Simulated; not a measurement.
# V_O (site 1) (+1) in a 80-atom cell of CaAl2SiO6 (C2), part 2 of 2

One charge state (+1) of a vacancy in CaAl2SiO6 (C2), run in a cell of 80 host atoms with 1 O taken out.

Plane-wave PAW DFT, PBEsol; relaxation and single points of a defect supercell at fixed charge in a uniform background.

So far: Set-up; Relaxation, PBEsol.

## 2. Relaxation, PBEsol (continued)

Level of this step: plane-wave PAW DFT, PBEsol; relaxation of all atoms of a defect supercell at fixed charge in a uniform background; PAW set soft_1.

Relaxation path:

```
step  energy less that of the first step (eV)  largest force component (eV/Å)
   1                                   0.0000                          4.5324
   2                                  -1.8094                          2.7265
   3                                  -2.7574                          0.1825
   4                                  -2.7775                          0.1127
   5                                  -2.7875                          0.0181
   6                                  -2.7875                          0.0181
```

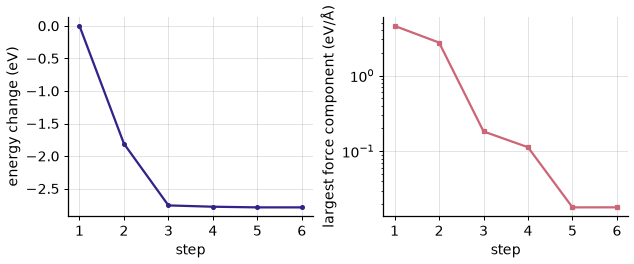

Energy and largest force along the relaxation.

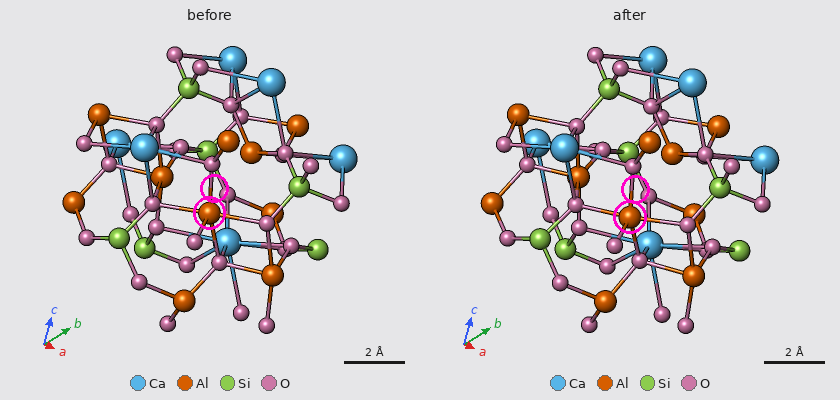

Before and after: the atoms that start within 5 Å of the centre. Al20, which moves most, is ringed if it is among them. A ring with no atom in it marks the empty centre.

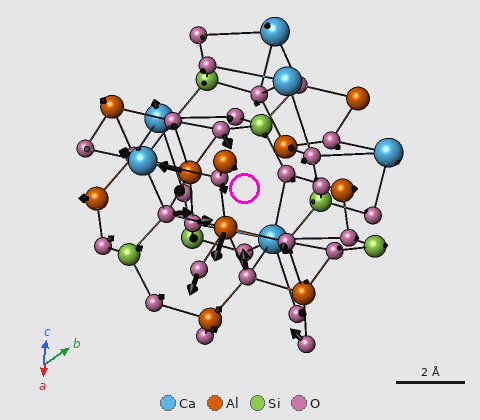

Displacements in the relaxation from the typed sites near the centre, exaggerated, the mean shift taken out; the longest in the cell stands for 0.22 Å. A ring marks the centre wherever it is empty.

The atoms that moved most (Å, from the sites as typed, ahead of the random displacement, the mean shift of all atoms taken out):

```
atom      dx      dy      dz  length
Al20  -0.127   0.156   0.093   0.222
Al22  -0.037   0.000  -0.137   0.142
 O39  -0.101   0.079   0.050   0.137
 O46   0.090   0.032  -0.058   0.111
 O57   0.050  -0.060   0.070   0.105
Al12  -0.032   0.094   0.011   0.100
 O61  -0.042   0.023   0.084   0.097
 Ca1  -0.016  -0.081   0.046   0.095
```

The largest force component ends at 0.0181 eV/Å, within the tolerance of 0.02 eV/Å. The energy fell by 2.79 eV, counted from the randomly displaced start.

Neighbours of the ideal centre at the end:

```
atom  distance (Å)
Al10         1.769
Al22         2.028
Al20         2.199
 O57         2.407
 Ca1         2.456
 O46         2.517
 O61         2.608
 O73         2.633
 O51         2.682
```

## 3. Single point

Defect states can disperse in a cell of this size, so the energy is taken again at a 2×2×2 shifted mesh, on the relaxed structure. This run also reports how far each state near the gap is spread, and the spin density at the nuclei.

The sampling is now a 2×2×2 shifted mesh.

The input, qp1_M1.point/input.yaml:

```yaml
crystal:
  checkpoint: "../qp1_M1.relax.run"
  host: checkpoint
total_charge: 1
basis:
  ecutwfc: 420
  xc_grid: 2
hamiltonian:
  xc: pbesol
  pseudopotentials: { kind: paw, paw: { folder: soft_1 }, xc_functional: pbe }
kpoints:
  mp_grid: { grid: [2, 2, 2], shift: [0.5, 0.5, 0.5] }
magnetization:
  spin_polarized: true
  initial_magnetization: 1
  spin_locking: { lock_magnetization: hard }
scf:
  occupations: { method: fermi_dirac, width: 0.01 }
  max_iter: 80
output:
  forces: true
  eigenvalues: true
  charged_corrections:
    epsilon: [[3.17, 0.0, 0.05], [0.0, 3.19, 0.0], [0.05, 0.0, 3.27]]
    static_epsilon: [9.52, 8.94, 9.96]
    defect_position: [0.342257, 0.521111, 0.574225]
  eigenstates: { localisation: true }
  populations: true
  efg: {}
checkpoint:
  read: "../qp1_M1.relax.run"
  write: "../qp1_M1.point.run"
  compress: false
  write_wavefunctions: false
  write_every: 100000
```

On the command line:

```sh
dft run input.yaml --threads 4 --pin off --max-ram 7536MiB --backend cpu --events-out ev --progress --plain --runs-dir out
```

Numbers of over 12 decimals in the logs are rounded to 6 here.

The log of the run:

```text
[...]
crystal.checkpoint: the structure is that of <dir>, a `relax` run, at its step 6: its result, under pbesol at a charge of 1 e; 79 atoms read, 0 with a starting moment; crystal.structure_sha256 for this input is
[...]
Crystal: 79 atoms, lattice volume = 842.379 Å³
Basis set: ecut = 420 eV, 16435 PW (Γ), exchange–correlation on 144×144×180 points (8 copies of the dense FFT grid, shifted against one another)
Bands: 300, of which v1, the nominal top of the filled ones, is band 221 counted from 1 (220 counted from 0)
Symmetry: 1 space group operations
[...]
k-points: 4 of 8 (time reversal used)
[...]
Starting moments: Σ|m| = 1 μB on 79 of 79 sites; this step starts from the density that it was given
[...]
SCF iter   7: F=-54203.188534 eV  HF=-54203.188534 eV  |F-HF|=4.29e-10  |Δ(HF+E_count)|=   3.98e-9  Δρ=2.23e-7 (↑2.23e-7 ↓2.22e-7)  dr2=1.30e-9  dr2_m=4.91e-11  M=1.000 μB ∫|m|=1.029 μB  ethr=1.31e-12  ⟨swp⟩=2.5  Hψ=4200  notcnv=0
SCF 1 converged in 7 iterations: F = -54203.188534 eV  dr2 = 1.30e-9
[...]
SCF converged after 7 iterations
Stability checked in part: among states of this total moment the steps that led to this state did not find it unstable. No probe was made; neither looks for a lower state of another moment (fixed_total_moment; see scf.lower_state_search)
Magnetization: 1.0000 μB (221.0000 up, 220.0000 down)
Absolute magnetization: 1.0326 μB (∫|ρ↑−ρ↓|, with the PAW one-centre terms)
[...]
Per-site moments (μB) at R_I (Å): [(0.016140, 0.983613), (0.000142223, 0.971362), (1.9723024281389734e-7, 0.974232), [... 76 left out ...]
Free energy (F): -54203.188534 eV
[...]
Internal energy: -54203.188534 eV  (E = F + TS)
E sigma→0 (E₀):  -54203.188534 eV
Fermi energy:    8.856903 (↑ 9.899434, ↓ 8.068097) eV
[...]
--- Forces (eV/Å), atoms counted from 1 ---
  atom   1  Ca     0.00755259    -0.00860067    -0.02260017
  atom   2  Ca     0.00559909    -0.00654455     0.00517339
  [... 7 atoms left out ...]
  atom  10  Al    -0.03340151    -0.01452361    -0.01117864
  [... 9 atoms left out ...]
  atom  20  Al     0.01109945    -0.02364229    -0.00237104
  [... 1 atom left out ...]
  atom  22  Al     0.01079760     0.00012747     0.02062092
  [... 23 atoms left out ...]
  atom  46  O     -0.01920702     0.01039562     0.00622465
  [... 4 atoms left out ...]
  atom  51  O     -0.00300471     0.01684306     0.00839270
  [... 5 atoms left out ...]
  atom  57  O     -0.00072629     0.00245519    -0.00350141
  [... 3 atoms left out ...]
  atom  61  O     -0.00956221    -0.00125542    -0.00338893
  [... 11 atoms left out ...]
  atom  73  O     -0.00283606    -0.00882353    -0.00173647
  [... 3 atoms left out ...]
  atom  77  O      0.00431294     0.00647371     0.00405459
  [... 2 atoms left out ...]
  max |Σ_I F_I| component: 3.76e-5 eV/Å
--- PAW observables at the nuclei: V_zz in 10²¹ V/m², potentials from the cell's mean, atoms counted from 1 ---
  atom   1  Ca V_zz =    +4.007061   η = 0.1197   by run symmetry: allowed
            electrostatic potential = -2215.917824 V   contact ρ = 41547.574184 e/Å³   contact ρ_s (e/Å³): all electrons +0.333840, valence +0.353005
  [... 16 lines on atoms farther from the defect left out ...]
  atom  10  Al V_zz =    -2.985120   η = 0.7184   by run symmetry: allowed
[...]
atom  20  Al V_zz =    -2.543235   η = 0.8779   by run symmetry: allowed
[...]
atom  22  Al V_zz =    +0.756601   η = 0.7428   by run symmetry: allowed
[...]
atom  46  O  V_zz =    -3.293322   η = 0.6264   by run symmetry: allowed
[...]
atom  51  O  V_zz =    +4.670668   η = 0.1447   by run symmetry: allowed
[...]
atom  57  O  V_zz =    +6.214354   η = 0.9729   by run symmetry: allowed
[...]
atom  61  O  V_zz =    +6.695900   η = 0.5440   by run symmetry: allowed
[...]
atom  73  O  V_zz =    +7.149456   η = 0.3086   by run symmetry: allowed
[...]
atom  77  O  V_zz =    +5.251368   η = 0.5003   by run symmetry: allowed
[...]
--- Charged-cell corrections in eV (Makov–Payne, q = +1.000 e, ε = [[3.170, 0.000, 0.050], [0.000, 3.190, 0.000], [0.050, 0.000, 3.270]] of the electrons, [9.520, 8.940, 9.960] with the ions) ---
[...]
F Makov-Payne    = n/a  (the rows are of the electrons' constant alone; dft place-levels tells what screens the charge)
[...]
--- Band table (eV; the first three rows and the last of 8) ---
[...]
[... further k-points left out ...]
--- Löwdin populations: 79 sites ---
  site symbol       q [e]    m [muB]
     0     Ca      8.1992     0.0223
     1     Ca      8.1862     0.0039
  [... 7 atoms left out ...]
     9     Al      2.0579     0.4431
  [... 9 atoms left out ...]
    19     Al      1.8487     0.0674
  [... 1 atom left out ...]
    21     Al      1.8769     0.1317
  [... 23 atoms left out ...]
    45      O      6.8524     0.0157
  [... 4 atoms left out ...]
    50      O      6.8947     0.0243
  [... 5 atoms left out ...]
    56      O      6.7688     0.0176
  [... 3 atoms left out ...]
    60      O      6.7973     0.0466
  [... 11 atoms left out ...]
    72      O      6.8166     0.0100
  [... 3 atoms left out ...]
    76      O      6.8475     0.0263
  [... 2 atoms left out ...]
  spilling = 0.011717 (of n_electrons = 441.000000)
```

Wall time 5.9 min (4 threads of Arm Neoverse N1, shared host); peak memory 5.1 GiB.

Under PBEsol at a 2×2×2 shifted mesh the largest force component on this structure is 0.03 eV/Å.

From eigenstates.tsv, first k-point; energies on the run's zero. The participation number counts the atoms that a state is spread over, of 79; bands count from 0.

```
spin  band  energy (eV)  occupation  participation  largest share on  share
down   214        6.103        1.00            9.3               O50   0.27
down   215        6.139        1.00           10.4               O49   0.21
down   216        6.192        1.00            6.9               O39   0.28
down   217        6.519        1.00            4.8               O49   0.33
down   218        6.553        1.00            3.5               O48   0.38
down   219        6.584        1.00            4.7               O38   0.32
down   220        9.544        0.00            7.3              Al10   0.32
down   221       11.745        0.00           70.6              Al10   0.04
down   222       12.551        0.00           18.9               Ca1   0.15
down   223       12.805        0.00           35.2               Ca1   0.08
down   224       12.920        0.00           28.0               Ca4   0.11
  up   215        6.133        1.00           11.0               O38   0.20
  up   216        6.179        1.00            8.7               O39   0.26
  up   217        6.495        1.00            4.1               O49   0.39
  up   218        6.551        1.00            3.5               O48   0.38
  up   219        6.578        1.00            4.1               O38   0.35
  up   220        8.134        1.00            6.5              Al10   0.35
  up   221       11.628        0.00           62.8              Al22   0.05
  up   222       12.149        0.00           15.2               Ca1   0.14
  up   223       12.546        0.00           22.8              Al20   0.12
  up   224       12.886        0.00           31.7               Ca2   0.09
  up   225       12.974        0.00           26.8               Ca4   0.12
```

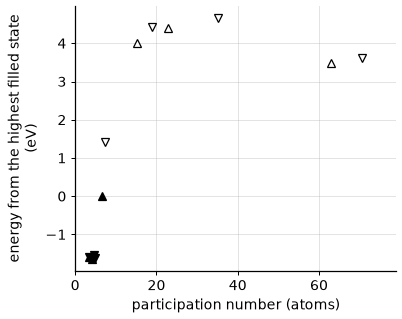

States next to the filling edge at the first k-point: energy against spread. Filled marks are occupied, open marks empty; triangles up and down are the spins.

Under PBEsol at the first k-point of a 2×2×2 shifted mesh, the highest filled state is spin up, spread over 7 of 79 atoms, and the lowest empty one, 1.41 eV above it, is spin down, spread over 7 of 79 atoms.

Löwdin populations of the atoms near the centre, and their excess over far atoms of the same element, which can also hold differences between inequivalent host sites (the log counts sites from 0):

```
atom  distance from the centre (Å)  electrons  excess
Al10                          1.77      2.058   0.259
Al22                          2.03      1.877   0.079
Al20                          2.20      1.849   0.050
 O57                          2.41      6.769  -0.079
 Ca1                          2.46      8.199   0.017
 O46                          2.52      6.852   0.005
 O61                          2.61      6.797  -0.050
 O73                          2.63      6.817  -0.031
```

The atoms' spheres hold 0.25 of the 1 μB, none over 0.04 μB.

Contact couplings A = (2/3) μ0 ge μB gN μN ρs / (2S h), for each element's most abundant magnetic isotope:

```
atom  isotope  distance from the centre (Å)  contact spin density (e/Å³)  A (MHz)
Al10     27Al                          1.77                         2.84    490.3
Al22     27Al                          2.03                        0.390     67.4
 O61      17O                          2.61                        0.399    -35.9
 O57      17O                          2.41                        0.313    -28.1
 O37      17O                          3.07                        0.251    -22.5
 O51      17O                          2.68                        0.217    -19.5
 O77      17O                          2.85                        0.181    -16.3
Al20     27Al                          2.20                       0.0893     15.4
 Ca1     43Ca                          2.46                        0.334    -14.9
 O46      17O                          2.52                        0.164    -14.7
```

## 4. Outcome

```yaml
charge: +1
total_moment: 1.00 μB, locked in the input
energy_gained_in_the_first_finished_relaxation_of_this_state_as_set_up: 2.79 eV, from the randomly displaced start
largest_displacement_from_the_ideal_sites: 0.22 Å
atoms_nearest_to_the_centre: Al 1.77, Al 2.03, Al 2.20, O 2.41, Ca 2.46, O 2.52 Å
highest_filled_state_at_the_first_k_point: spin up, spread over 7 of 79 atoms
lowest_empty_state_at_the_first_k_point: 1.41 eV above it, spin down, spread over 7 of 79 atoms
largest_contact_hyperfine_coupling: 490 MHz (27Al, Al10)
```

What this shows: At charge +1 the cell relaxes by 2.79 eV from its start (a figure that depends in part on that start) in its first finished relaxation; after the last one (PBEsol) atoms stand up to 0.22 Å from the ideal sites; at the first k-point the highest filled state is spread over 7 of 79 atoms and the lowest empty one lies 1.41 eV above it. The energy fell by 2.788 eV from the randomly displaced start; against the sites as typed, Al20 ends farthest off, by 0.22 Å, once the mean shift is taken out. Keep in mind: PBEsol makes the gap too small and tends to spread out bound carriers.

[Logs are printed without paths, hosts, clocks, repeated set-up lines and the standing remarks that a program may print on its own settings, such as how far it seeks lower states.]

[Hosts, paths, dates, database ids (printed as entryN), source tags and the programs' standing remarks are cut or masked in the printed files.]

[A defect's name tells the site on which it was built; relaxed atoms can leave that site.]

[For some hosts the program warned that the k-mesh of the response run may be too coarse for force constants and the static dielectric constant; such warnings are not shown here.]
